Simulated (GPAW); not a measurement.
# A GW run on Cu3N (Pm-3m) in GPAW, with inputs changed

What do changed inputs do to GW on Cu3N (Pm-3m)?

Calculated with GPAW 26.7.0; PBE and many-body steps on it, plane waves.

The database entry behind the starting cell differs from later determinations by our own check (0.1 to 0.3 % short, probably kX units), so it need not match the best structure at ambient conditions.

## 1. Starting point

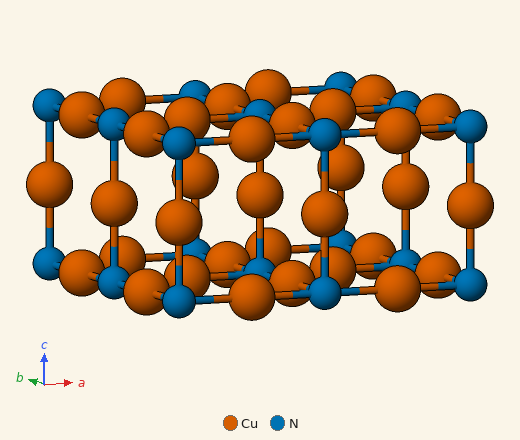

Start, viewed slightly off an axis; copper orange, nitrogen blue. 2×2×1 cells are drawn. Some periodic images of atoms are drawn too.

Structure file:

```cif
data_structure
_symmetry_space_group_name_H-M 'Pm-3m'
_symmetry_Int_Tables_number 221
_cell_length_a 3.8070
_cell_length_b 3.8070
_cell_length_c 3.8070
_cell_angle_alpha 90.000
_cell_angle_beta 90.000
_cell_angle_gamma 90.000
_cell_volume 55.18
loop_
_atom_site_label
_atom_site_type_symbol
_atom_site_symmetry_multiplicity
_atom_site_Wyckoff_symbol
_atom_site_fract_x
_atom_site_fract_y
_atom_site_fract_z
_atom_site_occupancy
Cu1 Cu 3 d 0.50000 0.00000 0.00000 1
N1 N 1 a 0.00000 0.00000 0.00000 1
```

The cell and positions come from the Crystallography Open Database and are kept as given unless a step says otherwise.

## 2. Base

This step: GPAW 26.7.0; G0W0 on PBE, plane waves, PAW.

Now the one-shot GW correction: screening in the RPA, then the self-energy of the levels asked for.

run.py reads:

```python
import json
import numpy as np
from gpaw.mpi import world
from gpaw.response.g0w0 import G0W0

gw = G0W0('full.gpw',
    filename='gw',
    kpts=[0, 7, 8, 9],
    bands=(17, 21),
    ecut=105,
    nbands=134,
    integrate_gamma='WS',
    ppa=True)
gw.calculate()
res = {mode: {k: v for k, v in r.items() if k != 'sigma_eskwn'}
       for mode, r in gw.all_results.items()}

if world.rank == 0:
    with open('result.json', 'w') as f:
        json.dump(res, f, default=lambda x: x.tolist())
```

Command:

```sh
$ mpirun -n 4 gpaw python run.py
```

Numbers of over 12 decimals in the logs are rounded to 6 here.

The program printed:

```text
Using integrator: PointIntegrator
FrequencyGridDescriptor(from 0.000+0.000j to 0.000+27.211j eV, 2 points)
Nonperiodic BCs:  [False False False]
Using integrator: PointIntegrator
FrequencyGridDescriptor(from 0.000+0.000j to 0.000+27.211j eV, 2 points)
Nonperiodic BCs:  [False False False]
  ___  _ _ _
 |   || | | |
 | | || | | |
 |__ ||_____|
 |___|

BZ k-points: Symmetries present (total): 48

  [... matrices ...]
64 k-points: 4 x 4 x 4 Monkhorst-Pack grid + [1/8,1/8,1/8]
10 k-points in the irreducible part of the Brillouin zone
       k-points in crystal coordinates                weights
   0:     0.00000000    0.00000000    0.00000000          1/64
   1:     0.25000000    0.00000000    0.00000000          6/64
   2:     0.25000000    0.25000000    0.00000000         12/64
   3:     0.25000000    0.25000000    0.25000000          8/64
   4:     0.50000000    0.00000000    0.00000000          3/64
   5:     0.50000000    0.25000000    0.00000000         12/64
   6:     0.50000000    0.25000000    0.25000000         12/64
   7:     0.50000000    0.50000000    0.00000000          3/64
   8:     0.50000000    0.50000000    0.25000000          6/64
   9:     0.50000000    0.50000000    0.50000000          1/64

Distributing spins, k-points and bands (1 x 4 x 4) over 4 processes
Number of blocks: 1

Quasi particle states:
k-points (IBZ indices): [0, 7, 8, 9]
Band range: (17, 21)
  [... matrices ...]
Computational parameters:
Plane wave cut-off: 105 eV
Number of bands: 134
Coulomb cutoff: None
Broadening: 0.1 eV

fxc modes: GW
Kernel: RPA
Using Godby-Needs plasmon-pole approximation:
  Fitting energy: i*E0, E0 = 1.000 Hartree
Summing all q:

Calculating screened Coulomb potential
No Coulomb truncation
FrequencyGridDescriptor(from 0.000+0.000j to 0.000+27.211j eV, 2 points)
Removing empty qpoint cache files...

Calculating chi0 body with:
    Ground state adapter containing:
    Number of spins: 1
    Number of kpoints: 64
    Number of irreducible kpoints: 10
    Number of completely occupied states: 19
    Number of partially occupied states: 19
    Occupied states memory: 4.0078125 M / cpu

    Linear response parametrization:
    q_c: [0.0, 0.0, 0.0]
    Number of frequency points: 2
    Planewave cutoff: 105.0
    Number of bands: 134
    Number of planewaves: 147
    Broadening (eta): 1e-06
    comm.size: 4
    kncomm.size: 4
    blockcomm.size: 1

    Memory estimate of potentially large arrays:
        chi0_wGG: 0.659454 M / cpu
Integrating chi0 body.

Symmetries of q_c:
    Direct symmetries (Uq -> q): 48
    Indirect symmetries (TUq -> q): 0
In total 48 allowed symmetries.

  [... matrices ...]
10 groups of equivalent kpoints. 84.375% reduction.

Integral kind: response function
Integrating chi0 head and wings.

Symmetries of q_c:
    Direct symmetries (Uq -> q): 48
    Indirect symmetries (TUq -> q): 0
In total 48 allowed symmetries.

  [... matrices ...]
10 groups of equivalent kpoints. 84.375% reduction.

Integral kind: response function wings

Calculating chi0 body with:
    Ground state adapter containing:
    Number of spins: 1
    Number of kpoints: 64
    Number of irreducible kpoints: 10
    Number of completely occupied states: 19
    Number of partially occupied states: 19
    Occupied states memory: 4.0078125 M / cpu

    Linear response parametrization:
[... the further q-points ...]

Results:
f:      Occupation numbers
eps:     KS-eigenvalues [eV]
vxc:     KS vxc [eV]
exx:     Exact exchange [eV]
sigma:   Self-energies [eV]
dsigma:  Self-energy derivatives
Z:       Renormalization factors
qp:      QP-energies [eV]

k-point 0 (0): (0.000, 0.000, 0.000)                GW
band       f     eps     vxc     exx   sigma  dsigma       Z      qp
                                                                   GW
  17   1.000   3.715 -39.080 -49.278   9.693  -0.454   0.688   3.367
  18   1.000   3.758 -38.735 -48.486   9.249  -0.455   0.687   3.413
  19   0.000   6.565 -32.581 -30.247  -1.464  -0.362   0.734   7.204
  20   0.000  10.857 -18.411 -13.397  -4.403  -0.289   0.776  11.331

k-point 1 (7): (0.500, 0.500, 0.000)                GW
band       f     eps     vxc     exx   sigma  dsigma       Z      qp
                                                                   GW
  17   1.000   4.475 -34.392 -41.986   7.208  -0.399   0.715   4.199
  18   1.000   4.860 -32.931 -40.023   6.919  -0.393   0.718   4.737
[...]
k-point 2 (8): (0.500, 0.500, 0.250)                GW
band       f     eps     vxc     exx   sigma  dsigma       Z      qp
                                                                   GW
[...]
k-point 3 (9): (0.500, 0.500, 0.500)                GW
band       f     eps     vxc     exx   sigma  dsigma       Z      qp
                                                                   GW
[...]
18   1.000   5.552 -33.250 -39.155   5.740  -0.376   0.727   5.431
  19   0.000   6.329 -10.370  -7.156  -3.376  -0.248   0.801   6.200
  20   0.000   6.329 -10.370  -7.156  -3.375  -0.248   0.801   6.200
```

Run time: 54 s. Hardware: 4 MPI ranks of Intel Xeon Platinum 8559C (Emerald Rapids), shared host; peak memory 1.6 GiB.

This step gave:

```yaml
g0w0_gap_on_the_mesh: 0.1313 eV
least_direct_g0w0_gap_on_the_computed_points: 0.6863 eV
z_at_the_valence_top: 0.7267
z_at_the_conduction_bottom: 0.7832
starting_gap_on_the_mesh: 0.1697 eV
k_of_the_valence_top: 0.5, 0.5, 0.5
k_of_the_conduction_bottom: 0.5, 0.5, 0
```

The gap on the mesh goes from 0.17 eV to 0.13 eV, a correction of −0.04 eV.

## 3. Fit frequency of the plasmon pole

run.py: that of step 2 with these lines changed.

```diff
@@ -9,6 +9,7 @@
     bands=(17, 21),
-    ecut=105,
-    nbands=134,
+    ecut=140,
+    nbands=207,
     integrate_gamma='WS',
-    ppa=True)
+    ppa=True,
+    E0=10.0)
 gw.calculate()
```

Command:

```sh
$ mpirun -n 4 gpaw python run.py
```

The program printed:

```text
Using integrator: PointIntegrator
FrequencyGridDescriptor(from 0.000+0.000j to 0.000+10.000j eV, 2 points)
Nonperiodic BCs:  [False False False]
Using integrator: PointIntegrator
FrequencyGridDescriptor(from 0.000+0.000j to 0.000+10.000j eV, 2 points)
Nonperiodic BCs:  [False False False]
  ___  _ _ _
 |   || | | |
 | | || | | |
 |__ ||_____|
 |___|

BZ k-points: Symmetries present (total): 48

  [... matrices ...]
64 k-points: 4 x 4 x 4 Monkhorst-Pack grid + [1/8,1/8,1/8]
10 k-points in the irreducible part of the Brillouin zone
       k-points in crystal coordinates                weights
   0:     0.00000000    0.00000000    0.00000000          1/64
   1:     0.25000000    0.00000000    0.00000000          6/64
   2:     0.25000000    0.25000000    0.00000000         12/64
[...]
8:     0.50000000    0.50000000    0.25000000          6/64
   9:     0.50000000    0.50000000    0.50000000          1/64

Distributing spins, k-points and bands (1 x 4 x 4) over 4 processes
Number of blocks: 1

Quasi particle states:
k-points (IBZ indices): [0, 7, 8, 9]
Band range: (17, 21)
  [... matrices ...]
Computational parameters:
Plane wave cut-off: 140 eV
Number of bands: 207
Coulomb cutoff: None
Broadening: 0.1 eV

fxc modes: GW
Kernel: RPA
Using Godby-Needs plasmon-pole approximation:
  Fitting energy: i*E0, E0 = 0.367 Hartree
Summing all q:

Calculating screened Coulomb potential
No Coulomb truncation
FrequencyGridDescriptor(from 0.000+0.000j to 0.000+10.000j eV, 2 points)
Removing empty qpoint cache files...

Calculating chi0 body with:
    Ground state adapter containing:
    Number of spins: 1
    Number of kpoints: 64
    Number of irreducible kpoints: 10
    Number of completely occupied states: 19
    Number of partially occupied states: 19
[...]
10 groups of equivalent kpoints. 84.375% reduction.

Integral kind: response function
Integrating chi0 head and wings.

Symmetries of q_c:
    Direct symmetries (Uq -> q): 48
    Indirect symmetries (TUq -> q): 0
In total 48 allowed symmetries.

  [... matrices ...]
10 groups of equivalent kpoints. 84.375% reduction.

Integral kind: response function wings

Calculating chi0 body with:
    Ground state adapter containing:
    Number of spins: 1
    Number of kpoints: 64
    Number of irreducible kpoints: 10
    Number of completely occupied states: 19
    Number of partially occupied states: 19
    Occupied states memory: 4.0078125 M / cpu

    Linear response parametrization:
[... the further q-points ...]

Results:
f:      Occupation numbers
eps:     KS-eigenvalues [eV]
vxc:     KS vxc [eV]
exx:     Exact exchange [eV]
sigma:   Self-energies [eV]
dsigma:  Self-energy derivatives
Z:       Renormalization factors
qp:      QP-energies [eV]

k-point 0 (0): (0.000, 0.000, 0.000)                GW
band       f     eps     vxc     exx   sigma  dsigma       Z      qp
                                                                   GW
  17   1.000   3.715 -39.080 -49.278   9.982  -0.606   0.623   3.580
  18   1.000   3.758 -38.735 -48.486   9.498  -0.596   0.627   3.600
  19   0.000   6.565 -32.581 -30.247  -1.455  -0.460   0.685   7.168
[...]
k-point 1 (7): (0.500, 0.500, 0.000)                GW
band       f     eps     vxc     exx   sigma  dsigma       Z      qp
                                                                   GW
[...]
k-point 2 (8): (0.500, 0.500, 0.250)                GW
band       f     eps     vxc     exx   sigma  dsigma       Z      qp
                                                                   GW
[...]
k-point 3 (9): (0.500, 0.500, 0.500)                GW
band       f     eps     vxc     exx   sigma  dsigma       Z      qp
                                                                   GW
[...]
19   0.000   6.329 -10.370  -7.156  -3.186  -0.299   0.770   6.351
  20   0.000   6.329 -10.370  -7.156  -3.186  -0.299   0.770   6.351
```

It took 2 min on 4 MPI ranks; peak memory 1.6 GiB; 7.8 min of CPU time.

This step gave:

- G0W0 gap on the mesh: 0.2090 eV
- least direct G0W0 gap on the computed points: 0.7602 eV
- Z at the valence top: 0.6763
- Z at the conduction bottom: 0.7463
- starting gap on the mesh: 0.1697 eV
- k of the valence top: 0.5, 0.5, 0.5
- k of the conduction bottom: 0.5, 0.5, 0

Against G0W0 in GPAW (4×4×4 mesh, 134 bands, screening to 105 eV, Godby-Needs plasmon pole), the gap moves by +0.078 eV.

## 4. No empty band in the sums

run.py: that of step 3 with these lines changed.

```diff
@@ -10,6 +10,5 @@
     ecut=140,
-    nbands=207,
+    nbands=19,
     integrate_gamma='WS',
-    ppa=True,
-    E0=10.0)
+    ppa=True)
 gw.calculate()
```

Command:

```sh
$ mpirun -n 4 gpaw python run.py
```

The program printed:

```text
Using integrator: PointIntegrator
FrequencyGridDescriptor(from 0.000+0.000j to 0.000+27.211j eV, 2 points)
Nonperiodic BCs:  [False False False]
Using integrator: PointIntegrator
FrequencyGridDescriptor(from 0.000+0.000j to 0.000+27.211j eV, 2 points)
Nonperiodic BCs:  [False False False]
  ___  _ _ _
 |   || | | |
 | | || | | |
 |__ ||_____|
 |___|

BZ k-points: Symmetries present (total): 48

  [... matrices ...]
64 k-points: 4 x 4 x 4 Monkhorst-Pack grid + [1/8,1/8,1/8]
10 k-points in the irreducible part of the Brillouin zone
       k-points in crystal coordinates                weights
   0:     0.00000000    0.00000000    0.00000000          1/64
   1:     0.25000000    0.00000000    0.00000000          6/64
   2:     0.25000000    0.25000000    0.00000000         12/64
[...]
8:     0.50000000    0.50000000    0.25000000          6/64
   9:     0.50000000    0.50000000    0.50000000          1/64

Distributing spins, k-points and bands (1 x 4 x 4) over 4 processes
Number of blocks: 1

Quasi particle states:
k-points (IBZ indices): [0, 7, 8, 9]
Band range: (17, 21)
  [... matrices ...]
Computational parameters:
Plane wave cut-off: 140 eV
Number of bands: 19
Coulomb cutoff: None
Broadening: 0.1 eV

fxc modes: GW
Kernel: RPA
Using Godby-Needs plasmon-pole approximation:
  Fitting energy: i*E0, E0 = 1.000 Hartree
Summing all q:

Calculating screened Coulomb potential
No Coulomb truncation
FrequencyGridDescriptor(from 0.000+0.000j to 0.000+27.211j eV, 2 points)
Removing empty qpoint cache files...

Calculating chi0 body with:
    Ground state adapter containing:
    Number of spins: 1
    Number of kpoints: 64
    Number of irreducible kpoints: 10
    Number of completely occupied states: 19
    Number of partially occupied states: 19
[...]
10 groups of equivalent kpoints. 84.375% reduction.

Integral kind: response function
Integrating chi0 head and wings.

Symmetries of q_c:
    Direct symmetries (Uq -> q): 48
    Indirect symmetries (TUq -> q): 0
In total 48 allowed symmetries.

  [... matrices ...]
10 groups of equivalent kpoints. 84.375% reduction.

Integral kind: response function wings

Calculating chi0 body with:
    Ground state adapter containing:
    Number of spins: 1
    Number of kpoints: 64
    Number of irreducible kpoints: 10
    Number of completely occupied states: 19
    Number of partially occupied states: 19
    Occupied states memory: 4.0078125 M / cpu

    Linear response parametrization:
[... the further q-points ...]

Results:
f:      Occupation numbers
eps:     KS-eigenvalues [eV]
vxc:     KS vxc [eV]
exx:     Exact exchange [eV]
sigma:   Self-energies [eV]
dsigma:  Self-energy derivatives
Z:       Renormalization factors
qp:      QP-energies [eV]

k-point 0 (0): (0.000, 0.000, 0.000)                GW
band       f     eps     vxc     exx   sigma  dsigma       Z      qp
                                                                   GW
  17   1.000   3.715 -39.080 -49.278     nan     nan     nan     nan
  18   1.000   3.758 -38.735 -48.486     nan     nan     nan     nan
  19   0.000   6.565 -32.581 -30.247     nan     nan     nan     nan
[...]
k-point 1 (7): (0.500, 0.500, 0.000)                GW
band       f     eps     vxc     exx   sigma  dsigma       Z      qp
                                                                   GW
[...]
k-point 2 (8): (0.500, 0.500, 0.250)                GW
band       f     eps     vxc     exx   sigma  dsigma       Z      qp
                                                                   GW
[...]
k-point 3 (9): (0.500, 0.500, 0.500)                GW
band       f     eps     vxc     exx   sigma  dsigma       Z      qp
                                                                   GW
[...]
19   0.000   6.329 -10.370  -7.156     nan     nan     nan     nan
  20   0.000   6.329 -10.370  -7.156     nan     nan     nan     nan
```

It took 18 s on 4 MPI ranks; peak memory 1.6 GiB.

The run ended normally, though the input holds a fault or crude settings.

The fault put into this input: no empty band in the sums.

## 5. Side by side

Times are wall times on 4 MPI ranks of Intel Xeon Platinum 8559C (Emerald Rapids), shared host, good to a factor of about two.

| run | mesh | bands | screening cutoff (eV) | DFT gap (eV) | gap on the mesh (eV) | direct (eV) | time |
| --- | --- | --- | --- | --- | --- | --- | --- |
| base | 4×4×4 | 134 | 105 | 0.170 | 0.131 | 0.686 | 54 s |
| fit frequency of the plasmon pole | 4×4×4 | 207 | 140 | 0.170 | 0.209 | 0.760 | 2 min |

## 6. Results

```
base                              : 0.131 eV
fit frequency of the plasmon pole : 0.209 eV
known limits                      : not at the basis limit; d shell near the gap, gap tends to lie low; coarse k mesh
```

**Reading.** Fit frequency of the plasmon pole: +0.078 eV against base (keys changed: ecut_chi, nbands and E0; the shift is their joint effect). Bands and cutoff are finite, so the gap is not at the basis limit. The miss can reach some tenths of an eV and take either sign; the mesh is an error of its own. These stock PAW sets were not made for GW. The 4×4×4 mesh is coarse for this cell, which bears on the long-range parts of exchange and screening. A d shell, filled or nearly so, lies near the gap. One-shot GW converges very slowly in bands there, not always from below, and on a semilocal start the gap tends to come out low; starts rich in exact exchange can overshoot instead.

[Paths, hosts, dates, memory and timing lines, banners, echoed tables and standing remarks are left out of the program output.]

[Logs are printed without paths, hosts, clocks, repeated set-up lines and the standing remarks that a program may print on its own settings, such as how far it seeks lower states.]

[Runs of the session that timed out or met a known fault of the program may be left out.]

[Hosts, paths, dates, database ids (printed as entryN), source tags and the programs' standing remarks are cut or masked in the printed files.]
